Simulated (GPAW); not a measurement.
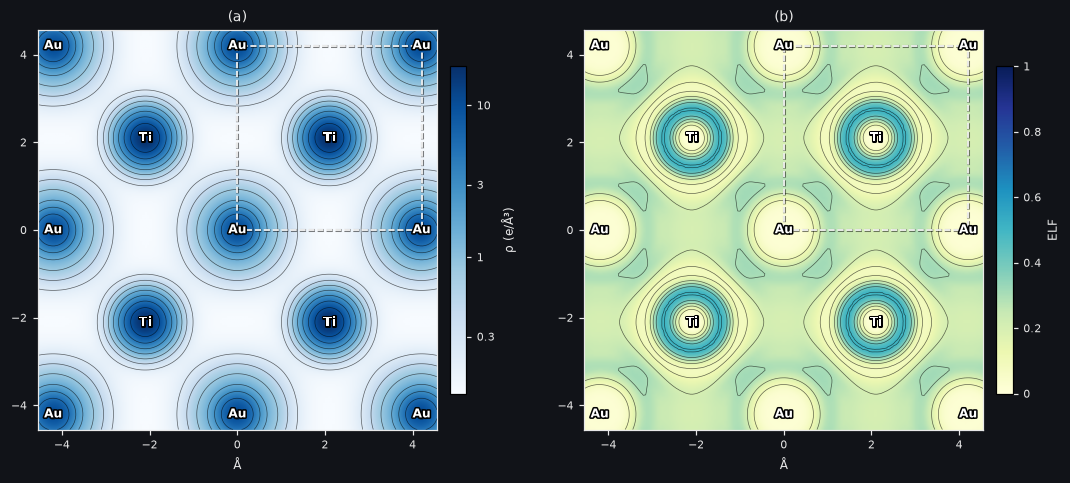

*TiAu3. (a) valence charge density (pseudo); (b) ELF on the (001) plane of the conventional cell.*

Space group I4/mmm; a structure from a database of computed crystals, not necessarily the ambient phase; computed pressure about −3 GPa in this cell.

Method: GPAW 26.7.0, Kohn-Sham DFT of a periodic cell, PBEsol, PAW data sets made by gpaw-setup for the functional.

The density is the valence pseudo-density of a PAW calculation; it isn't the true density close to the nuclei.

Read the bonding off the picture.

- The plane passes through Au and Ti nuclei.
- Ti–Au (2.97 Å): ρ is about 0.21 e/Å³ halfway, with its minimum of 0.19 e/Å³ about 1.3 Å from Ti; the ELF is about 0.30 at the midpoint (no localised pair shows between them).
- Between the atoms the lowest density in this plane is 0.13 e/Å³.
- The features right at Ti lie inside the PAW spheres, where the map follows smoothed inner orbitals and isn't to be read closely.

Timing: the PBEsol single point behind this (4 atoms in its input) took 2.9 min of wall time on one thread of Arm Neoverse V2. The host was shared, so the time is rough.
